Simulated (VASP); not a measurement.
# Neighbours in MnGa₄, shell by shell

MnGa₄, cubic, space group Im3̄m (No. 229); a = 5.456 Å. This is the relaxed structure, by PBEsol with D3(BJ) dispersion in VASP.

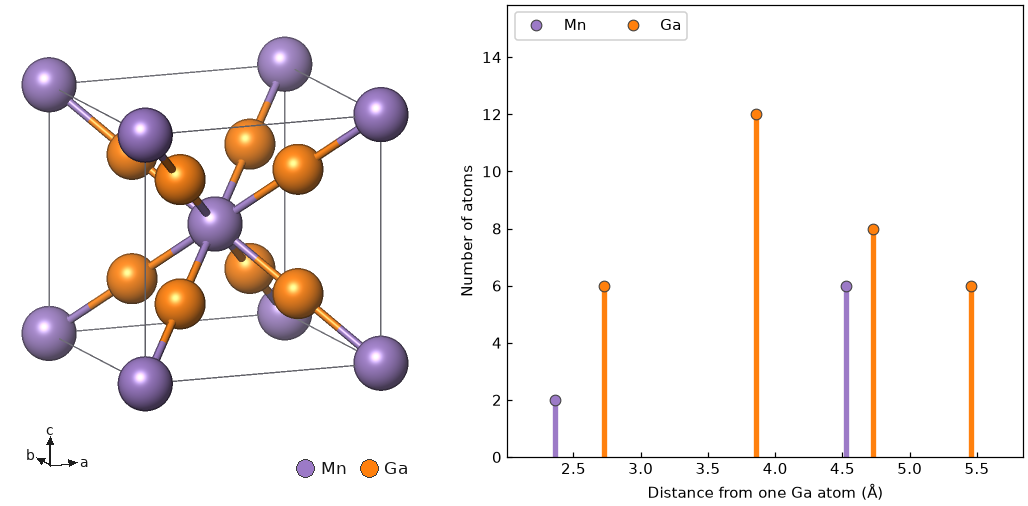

Counting outward from one Ga, the atoms come in shells: 2 Mn at 2.36 Å, 6 Ga at 2.73 Å, 12 Ga at 3.86 Å and 6 Mn at 4.52 Å. These are the distances at which a pair distribution function of the crystal peaks. The nearest other Ga atoms lie 2.73 Å away, 1.15 times as far as the first shell.

```
distance (Å)  element  atoms
       2.362       Mn      2
       2.728       Ga      6
       3.858       Ga     12
       4.524       Mn      6
       4.725       Ga      8
       5.456       Ga      6
```

Cost of the run (VASP, cell relaxation, PBEsol+D3(BJ), spin-polarised, MnGa4, 10 atoms, k-mesh 5×5×5, cutoff 400 eV): 2.4 min of wall time on 8 MPI ranks of AMD EPYC 7R43 (Zen 3), shared host.
